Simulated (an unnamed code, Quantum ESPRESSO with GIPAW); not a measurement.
# Solid-state NMR of Na3YCl6 by GIPAW

The task is to compute NMR shifts of Na3YCl6 site by site and to simulate its spectra.

Calculated with Quantum ESPRESSO with GIPAW 8.0dev (patched build); DFT, PBEsol, plane-wave PAW (pslibrary 1.0.0 recipes), scalar-relativistic, GIPAW; a patched development version of the program.

**1. The structure**

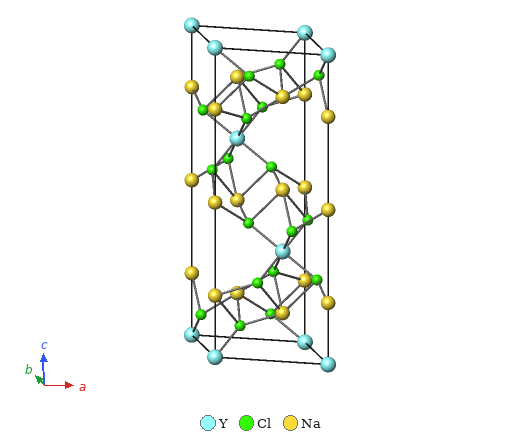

The starting structure, seen slightly off an axis (yttrium light teal, chlorine green, sodium yellow). This picture shows the conventional cell, with its axes. Bonds to atoms that aren't drawn are left out. Some periodic images of atoms are drawn too.

The cell is a computed entry of the Materials Project; it need not be the form that is stable at ambient conditions.

This structure had its atoms and cell relaxed beforehand (DFT, PBEsol, plane-wave PAW, default files (PAW set soft_2), scalar-relativistic, the unnamed code), starting from the database entry, since shieldings follow bond lengths closely.

**2. Ground state**

First the ground state. The response equations take the occupied wavefunctions as exact, so conv_thr is set much tighter than for an energy. No empty states are asked for: the response is solved without them. The mesh has a spacing of 0.37 Å⁻¹ at most. The PAW files were made with ld1.x from the pslibrary 1.0.0 recipes, with GIPAW reconstruction switched on.

Input file run_scf.py:

```python
from ase import Atoms
from ase.calculators.espresso import Espresso, EspressoProfile

atoms = Atoms(
    ['Y', 'Cl', 'Cl', 'Cl', 'Cl', 'Cl', 'Cl', 'Na', 'Na', 'Na'],
    cell=[
        [3.50926247, 2.02607363, 6.17184140],
        [-3.50926247, 2.02607363, 6.17184140],
        [-0.00000000, -4.05214726, 6.17184140],
    ],
    scaled_positions=[
        [-0.00000000, -0.00000000, 0.00000000],
        [0.89123265, 0.62908298, 0.22126120],
        [0.62908298, 0.22126120, 0.89123265],
        [0.22126120, 0.89123265, 0.62908298],
        [0.77873880, 0.10876735, 0.37091702],
        [0.37091702, 0.77873880, 0.10876735],
        [0.10876735, 0.37091702, 0.77873880],
        [0.80095536, 0.80095536, 0.80095536],
        [0.50000000, 0.50000000, 0.50000000],
        [0.19904464, 0.19904464, 0.19904464],
    ],
    pbc=True,
)
atoms.calc = Espresso(
    profile=EspressoProfile(command='mpirun -np 4 pw.x -nk 4', pseudo_dir='./'),
    pseudopotentials={
        'Y': 'Y.pbesol-spn-kjpaw_psl.1.0.0-gipaw.UPF',
        'Cl': 'Cl.pbesol-n-kjpaw_psl.1.0.0-gipaw.UPF',
        'Na': 'Na.pbesol-spn-kjpaw_psl.1.0.0-gipaw.UPF',
    },
    input_data={
        'control': {'calculation': 'scf', 'prefix': 'x', 'outdir': './tmp/'},
        'system': {'ecutwfc': 75, 'ecutrho': 450, 'nbnd': 40},
        'electrons': {'conv_thr': 1.0e-10, 'mixing_beta': 0.7, 'electron_maxstep': 100},
    },
    kpts=(3, 3, 3),
    koffset=(0, 0, 0),
)
print('energy', atoms.get_potential_energy(), 'eV')
```

ASE writes espresso.pwi from it and starts pw.x, whose log goes to espresso.pwo.

Input file espresso.pwi:

```
&CONTROL
   calculation      = 'scf'
   outdir           = './tmp/'
   prefix           = 'x'
   pseudo_dir       = './'
/
&SYSTEM
   nbnd             = 40
   ecutwfc          = 75
   ecutrho          = 450
   ntyp             = 3
   nat              = 10
   ibrav            = 0
/
&ELECTRONS
   electron_maxstep = 100
   conv_thr         = 1e-10
   mixing_beta      = 0.7
/
&IONS
/
&CELL
/
&FCP
/
&RISM
/
ATOMIC_SPECIES
Y 88.90584 Y.pbesol-spn-kjpaw_psl.1.0.0-gipaw.UPF
Cl 35.45 Cl.pbesol-n-kjpaw_psl.1.0.0-gipaw.UPF
Na 22.98976928 Na.pbesol-spn-kjpaw_psl.1.0.0-gipaw.UPF

K_POINTS automatic
3 3 3  0 0 0

CELL_PARAMETERS angstrom
3.50926247000000 2.02607363000000 6.17184140000000
-3.50926247000000 2.02607363000000 6.17184140000000
-0.00000000000000 -4.05214726000000 6.17184140000000

ATOMIC_POSITIONS angstrom
Y 0.0000000000 0.0000000000 0.0000000000  
Cl 0.9199519985 2.1836884419 10.7487359807  
Cl 1.4311536670 -1.8885460212 10.7487359807  
Cl -2.3511056655 -0.2951424207 10.7487359807  
Cl 2.3511056655 0.2951424207 7.7667882193  
Cl -1.4311536670 1.8885460212 7.7667882193  
Cl -0.9199519985 -2.1836884419 7.7667882193  
Na -0.0000000000 0.0000000000 14.8301083512  
Na 0.0000000000 0.0000000000 9.2577621000  
Na -0.0000000000 -0.0000000000 3.6854158488
```

On the command line:

```console
$ python run_scf.py
```

The program printed:

```text
Warning: card &CELL ignored
Warning: card &FCP ignored
Warning: card &RISM ignored

     using ibrav=0 with symmetry is DISCOURAGED, use correct ibrav instead

     bravais-lattice index     =            0
     lattice parameter (alat)  =      13.9522  a.u.
     unit-cell volume          =    1776.7801 (a.u.)^3
     number of atoms/cell      =           10
     number of atomic types    =            3
     number of electrons       =        80.00
     number of Kohn-Sham states=           40
     kinetic-energy cutoff     =      75.0000  Ry
     charge density cutoff     =     450.0000  Ry
     scf convergence threshold =      1.0E-10
     mixing beta               =       0.7000
     number of iterations used =            8  plain     mixing
     Exchange-correlation= SLA-PW-PSX-PSC
                           (   1   4  10   8   0   0   0)
[...]
Y                11.00    88.90584     Y ( 1.00)
     Cl                7.00    35.45000     Cl( 1.00)
     Na                9.00    22.98977     Na( 1.00)

      6 Sym. Ops., with inversion, found
[...]
number of k points=     6
[...]
Dense  grid:   286225 G-vectors     FFT dimensions: (  96,  96,  96)

     Smooth grid:   156041 G-vectors     FFT dimensions: (  80,  80,  80)

     Initial potential from superposition of free atoms

     starting charge      79.9769, renormalised to      80.0000
     Starting wfcs are   52 randomized atomic wfcs

     Self-consistent Calculation

     iteration #  1     ecut=    75.00 Ry     beta= 0.70
     Davidson diagonalization with overlap
     ethr =  1.00E-02,  avg # of iterations =  1.0

     Threshold (ethr) on eigenvalues was too large:
     Diagonalizing with lowered threshold

     Davidson diagonalization with overlap
     ethr =  4.01E-04,  avg # of iterations =  2.2

     total energy              =   -1072.86891455 Ry
     estimated scf accuracy    <       0.26947586 Ry

     iteration #  2     ecut=    75.00 Ry     beta= 0.70
     Davidson diagonalization with overlap
     ethr =  3.37E-04,  avg # of iterations =  4.7

     total energy              =   -1072.94700187 Ry
     estimated scf accuracy    <       0.08883958 Ry

     iteration #  3     ecut=    75.00 Ry     beta= 0.70
[...]
total energy              =   -1072.96641797 Ry
     estimated scf accuracy    <       0.00314124 Ry

[...]
total energy              =   -1072.96851794 Ry
[...]
iteration # 13     ecut=    75.00 Ry     beta= 0.70
     Davidson diagonalization with overlap
     ethr =  1.05E-12,  avg # of iterations =  2.0

     total energy              =   -1072.96851794 Ry
     estimated scf accuracy    <          3.7E-10 Ry

     iteration # 14     ecut=    75.00 Ry     beta= 0.70
     Davidson diagonalization with overlap
     ethr =  4.64E-13,  avg # of iterations =  3.8

     End of self-consistent calculation
     [one-electron energies left out]

!    total energy              =   -1072.96851794 Ry
     total all-electron energy =    -13270.285329 Ry
     estimated scf accuracy    <          2.1E-11 Ry

     The total energy is the sum of the following terms:
     one-electron contribution =    -329.35382356 Ry
     hartree contribution      =     194.12453499 Ry
     xc contribution           =    -125.60313610 Ry
     ewald contribution        =    -307.44607299 Ry
     one-center paw contrib.   =    -504.69002028 Ry

     convergence has been achieved in  14 iterations
[...]
JOB DONE.
```

It took 55 s on 4 MPI ranks of AMD EPYC 9R45, shared host; peak memory 2 GiB; 3.6 min of CPU time.

It converged in 14 cycles to an estimated accuracy of 2e-11 Ry, on 6 irreducible k-points.

**3. GIPAW: job nmr**

The job finds the current that a weak uniform field induces (applied as a long wave, q_gipaw) and the field that this current makes at each nucleus. On atoms with p or d valence electrons much of the paramagnetic part arises close to the nucleus, where the PAW partial waves rebuild the true states. pawproj makes the reconstruction use the PAW data sets' own projectors.

Input file nmr.in:

```
&inputgipaw
  job = 'nmr'
  prefix = 'x'
  tmp_dir = './tmp/'
  restart_mode = 'from_scratch'
  verbosity = 'low'
  q_gipaw = 0.01
  spline_ps = .true.
  conv_threshold = 1.0d-14
  use_nmr_macroscopic_shape = .false.
  pawproj(1) = .true.
  pawproj(2) = .true.
  pawproj(3) = .true.
/
```

On the command line:

```console
$ mpirun -np 4 gipaw.x -in nmr.in > nmr.out
```

The program printed:

```text
[banner, memory and clock lines left out]
[a note of our patched build left out]

     Parallelizing q-star over 1 images

     IMPORTANT: XC functional enforced from input :
     Exchange-correlation= PBESOL
                           (   1   4  10   8   0   0   0)
     Any further DFT definition will be discarded
     Please, verify this is what you really want

[...]
projs nearly linearly dependent: l=0  n1,n2= 1, 2  s=  0.99281050
[...]
WARNING: some symmetry operations do not permute x, y and z, so the susceptibility and the shape term are
     wrong: all shieldings move alike (in wurtzite BN nosym gave 13 and 6 ppm more at 3 and 6 points an axis).
     Run pw.x with nosym, and raise the mesh until the susceptibility stays

     alpha_pv=     97.3818 eV

     spline_ps is .false., expect some extrapolation errors

     q-space interpolation up to    90.00 Rydberg

     GIPAW job: nmr
     NMR macroscopic correction: no
[...]
Computing the magnetic susceptibility     isolve=0    ethr=  0.1000E-13
     Starting from scratch
     k-point #    1 of     6      pool #  1    cpu time:       2.6
[...]
End of magnetic susceptibility calculation

     f-sum rule (1st term):
           -77.5167          0.0000          0.0000
            -0.0000        -77.5167         -0.0000
             0.0000         -0.0000        -77.5291

     f-sum rule (2nd term):
            -2.0576         -0.0000          0.0000
             0.0000         -2.0576          0.0000
             0.0000          0.0000         -2.0541

     f-sum rule (should be   -79.5642):
           -79.5743          0.0000          0.0000
            -0.0000        -79.5743         -0.0000
             0.0000         -0.0000        -79.5832

[... susceptibilities left out ...]
     Contributions to the NMR chemical shifts: -------------------------------

     Macroscopic shape contribution in ppm:                    0.00
             0.0000          0.0000          0.0000
             0.0000          0.0000          0.0000
             0.0000          0.0000          0.0000

     Core contribution in ppm:

     Atom  1  Y   pos: (  0.000000  0.000000  0.000000)  core sigma:        3553.05
     Atom  2  Cl  pos: (  0.124601  0.295765  1.455839)  core sigma:        1049.87
     Atom  3  Cl  pos: (  0.193839 -0.255790  1.455839)  core sigma:        1049.87
     Atom  4  Cl  pos: ( -0.318440 -0.039975  1.455839)  core sigma:        1049.87
     Atom  5  Cl  pos: (  0.318440  0.039975  1.051955)  core sigma:        1049.87
     Atom  6  Cl  pos: ( -0.193839  0.255790  1.051955)  core sigma:        1049.87
     Atom  7  Cl  pos: ( -0.124601 -0.295765  1.051955)  core sigma:        1049.87
     Atom  8  Na  pos: ( -0.000000  0.000000  2.008631)  core sigma:         376.66
     Atom  9  Na  pos: (  0.000000  0.000000  1.253897)  core sigma:         376.66
     Atom 10  Na  pos: ( -0.000000 -0.000000  0.499163)  core sigma:         376.66

     Bare contribution in ppm:

     Atom  1  Y   pos: (  0.000000  0.000000  0.000000)  bare sigma:          28.09
[...]
Atom  2  Cl  pos: (  0.124601  0.295765  1.455839)  bare sigma:          66.23
[...]
Atom  3  Cl  pos: (  0.193839 -0.255790  1.455839)  bare sigma:          66.23
[...]
Atom  4  Cl  pos: ( -0.318440 -0.039975  1.455839)  bare sigma:          66.23
[...]
Atom  5  Cl  pos: (  0.318440  0.039975  1.051955)  bare sigma:          66.23
[...]
Atom  6  Cl  pos: ( -0.193839  0.255790  1.051955)  bare sigma:          66.23
[...]
Atom  7  Cl  pos: ( -0.124601 -0.295765  1.051955)  bare sigma:          66.23
[...]
Atom  8  Na  pos: ( -0.000000  0.000000  2.008631)  bare sigma:         126.11
[...]
Atom  9  Na  pos: (  0.000000  0.000000  1.253897)  bare sigma:         126.10
[...]
Atom 10  Na  pos: ( -0.000000 -0.000000  0.499163)  bare sigma:         126.11
[...]
Diamagnetic contribution in ppm:

     Atom  1  Y   pos: (  0.000000  0.000000  0.000000)  dia sigma:         -28.22
[...]
Atom  2  Cl  pos: (  0.124601  0.295765  1.455839)  dia sigma:          -7.94
[...]
Atom  3  Cl  pos: (  0.193839 -0.255790  1.455839)  dia sigma:          -7.94
[...]
Atom  4  Cl  pos: ( -0.318440 -0.039975  1.455839)  dia sigma:          -7.94
[...]
Atom  5  Cl  pos: (  0.318440  0.039975  1.051955)  dia sigma:          -7.94
[...]
Atom  6  Cl  pos: ( -0.193839  0.255790  1.051955)  dia sigma:          -7.94
[...]
Atom  7  Cl  pos: ( -0.124601 -0.295765  1.051955)  dia sigma:          -7.94
[...]
Atom  8  Na  pos: ( -0.000000  0.000000  2.008631)  dia sigma:         108.13
[...]
Atom  9  Na  pos: (  0.000000  0.000000  1.253897)  dia sigma:         108.14
[...]
Atom 10  Na  pos: ( -0.000000 -0.000000  0.499163)  dia sigma:         108.13
[...]
Paramagnetic contribution in ppm:

     Atom  1  Y   pos: (  0.000000  0.000000  0.000000)  para sigma:       -2487.46
[...]
Atom  2  Cl  pos: (  0.124601  0.295765  1.455839)  para sigma:        -512.28
[...]
Atom  3  Cl  pos: (  0.193839 -0.255790  1.455839)  para sigma:        -512.28
[...]
Atom  4  Cl  pos: ( -0.318440 -0.039975  1.455839)  para sigma:        -512.28
[...]
Atom  5  Cl  pos: (  0.318440  0.039975  1.051955)  para sigma:        -512.28
[...]
Atom  6  Cl  pos: ( -0.193839  0.255790  1.051955)  para sigma:        -512.28
[...]
Atom  7  Cl  pos: ( -0.124601 -0.295765  1.051955)  para sigma:        -512.28
[...]
Atom  8  Na  pos: ( -0.000000  0.000000  2.008631)  para sigma:         592.67
[...]
Atom  9  Na  pos: (  0.000000  0.000000  1.253897)  para sigma:         592.51
[...]
Atom 10  Na  pos: ( -0.000000 -0.000000  0.499163)  para sigma:         592.67
[...]
Paramagnetic US occ-occ contribution in ppm:

     Atom  1  Y   pos: (  0.000000  0.000000  0.000000)  para_oo sigma:          -5.24
[...]
Atom  2  Cl  pos: (  0.124601  0.295765  1.455839)  para_oo sigma:           0.00
[...]
Atom  3  Cl  pos: (  0.193839 -0.255790  1.455839)  para_oo sigma:           0.00
[...]
Atom  4  Cl  pos: ( -0.318440 -0.039975  1.455839)  para_oo sigma:           0.00
[...]
Atom  5  Cl  pos: (  0.318440  0.039975  1.051955)  para_oo sigma:           0.00
[...]
Atom  6  Cl  pos: ( -0.193839  0.255790  1.051955)  para_oo sigma:           0.00
[...]
Atom  7  Cl  pos: ( -0.124601 -0.295765  1.051955)  para_oo sigma:           0.00
[...]
Atom  8  Na  pos: ( -0.000000  0.000000  2.008631)  para_oo sigma:          -1.95
[...]
Atom  9  Na  pos: (  0.000000  0.000000  1.253897)  para_oo sigma:          -1.98
[...]
Atom 10  Na  pos: ( -0.000000 -0.000000  0.499163)  para_oo sigma:          -1.95
[...]
Paramagnetic US L_R Q_R contribution in ppm:

     Atom  1  Y   pos: (  0.000000  0.000000  0.000000)  para_lq sigma:         988.05
[...]
Atom  2  Cl  pos: (  0.124601  0.295765  1.455839)  para_lq sigma:         157.42
[...]
Atom  3  Cl  pos: (  0.193839 -0.255790  1.455839)  para_lq sigma:         157.42
[...]
Atom  4  Cl  pos: ( -0.318440 -0.039975  1.455839)  para_lq sigma:         157.42
[...]
Atom  5  Cl  pos: (  0.318440  0.039975  1.051955)  para_lq sigma:         157.42
[...]
Atom  6  Cl  pos: ( -0.193839  0.255790  1.051955)  para_lq sigma:         157.42
[...]
Atom  7  Cl  pos: ( -0.124601 -0.295765  1.051955)  para_lq sigma:         157.42
[...]
Atom  8  Na  pos: ( -0.000000  0.000000  2.008631)  para_lq sigma:        -658.40
[...]
Atom  9  Na  pos: (  0.000000  0.000000  1.253897)  para_lq sigma:        -658.35
[...]
Atom 10  Na  pos: ( -0.000000 -0.000000  0.499163)  para_lq sigma:        -658.40
[...]
Total NMR chemical shifts in ppm: ---------------------------------------
     (adopting the Simpson convention for anisotropy and asymmetry)-----------

     Atom  1  Y   pos: (  0.000000  0.000000  0.000000)  Total sigma:        2048.28
          2017.6232          0.0702         -0.0000
            -0.0702       2017.6232          0.0000
            -0.0000          0.0000       2109.5883

     Y       1    anisotropy:     91.97    eta:    0.0000
[...]
Atom  2  Cl  pos: (  0.124601  0.295765  1.455839)  Total sigma:         753.30
           697.0493        -76.2973        -59.0560
           -75.3067        803.0601        115.0149
           -56.3703        113.1804        759.7808

     Cl      2    anisotropy:    273.39    eta:    0.0524
[...]
Atom  3  Cl  pos: (  0.193839 -0.255790  1.455839)  Total sigma:         753.30
[... its tensor is left out ...]
     Atom  4  Cl  pos: ( -0.318440 -0.039975  1.455839)  Total sigma:         753.30
[... its tensor is left out ...]
     Atom  5  Cl  pos: (  0.318440  0.039975  1.051955)  Total sigma:         753.30
[... its tensor is left out ...]
     Atom  6  Cl  pos: ( -0.193839  0.255790  1.051955)  Total sigma:         753.30
[... its tensor is left out ...]
     Atom  7  Cl  pos: ( -0.124601 -0.295765  1.051955)  Total sigma:         753.30
[... its tensor is left out ...]
     Atom  8  Na  pos: ( -0.000000  0.000000  2.008631)  Total sigma:         543.22
           547.9878          0.7296          0.0000
            -0.7296        547.9878         -0.0000
             0.0000         -0.0000        533.6913

     Na      8    anisotropy:    -14.30    eta:    0.0000
[...]
Atom  9  Na  pos: (  0.000000  0.000000  1.253897)  Total sigma:         543.07
           545.7290         -1.7742          0.0000
             1.7742        545.7290          0.0000
             0.0000          0.0000        537.7663

     Na      9    anisotropy:     -7.96    eta:    0.0000
[...]
Atom 10  Na  pos: ( -0.000000 -0.000000  0.499163)  Total sigma:         543.22
[... its tensor is left out ...]
```

It took 8.4 min on 4 MPI ranks; peak memory 1.1 GiB.

The f-sum rule is met to 0.019 of 79.6 (0.02 %). Converged shieldings require that this miss be small, but a small miss does not prove them. gipaw.x warns that with these symmetry operations the susceptibility and the shape term are unreliable; the other terms are not touched.

From the symmetric part of each tensor, with principal values σ11 ≤ σ22 ≤ σ33: σ_iso is their mean, the span is σ33 − σ11 and the skew 3(σ_iso − σ22)/span. (gipaw.x prints an anisotropy in another convention.)

```csv
site,atom no.,atoms in cell,σ_iso (ppm),span (ppm),skew
Y,1,1,2048.3,92.0,1.00
Cl,2,6,753.3,278.2,0.93
Na(1),8,2,543.2,14.3,-1.00
Na(2),9,1,543.1,8.0,-1.00
```

The macroscopic shape term is switched off. For a spherical sample the valence susceptibility of this run would add about 8 ppm to every site, a rough estimate, since the susceptibility converges slowly and lacks part of the PAW terms, above all in hexagonal and trigonal cells. Differences within the crystal don't depend on it, but shieldings of different compounds can't be compared to better than a few ppm without it.

An axis of order three or more runs through Y, Na(1) and Na(2), so two principal values coincide and the skew is ±1. In this run the largest span is that of Cl (site symmetry 1), with principal values 657.4, 666.9 and 935.6 ppm.

How the isotropic values are made up (ppm). The core part is that of the free atom's core; bare is the current of the smooth valence states; the last two are what the PAW spheres add to the diamagnetic and the paramagnetic current:

```csv
site,core,bare,"reconstruction, dia","reconstruction, para"
Y,3553.1,28.1,-28.2,-1504.6
Cl,1049.9,66.2,-7.9,-354.9
Na(1),376.7,126.1,108.1,-67.7
Na(2),376.7,126.1,108.1,-67.8
```

(Continued in part 2 of 2.)

[Banner, clock, file and message-heading lines were taken out of the pw.x and gipaw.x logs.]

[Logs are printed without paths, hosts, clocks, repeated set-up lines and the standing remarks that a program may print on its own settings, such as how far it seeks lower states.]

[Hosts, paths, dates, database ids (printed as entryN), source tags and the programs' standing remarks are cut or masked in the printed files.]

[Where no reference line passes its bar on scatter, no shift is given, so a measured shift of this compound may stand uncompared.]
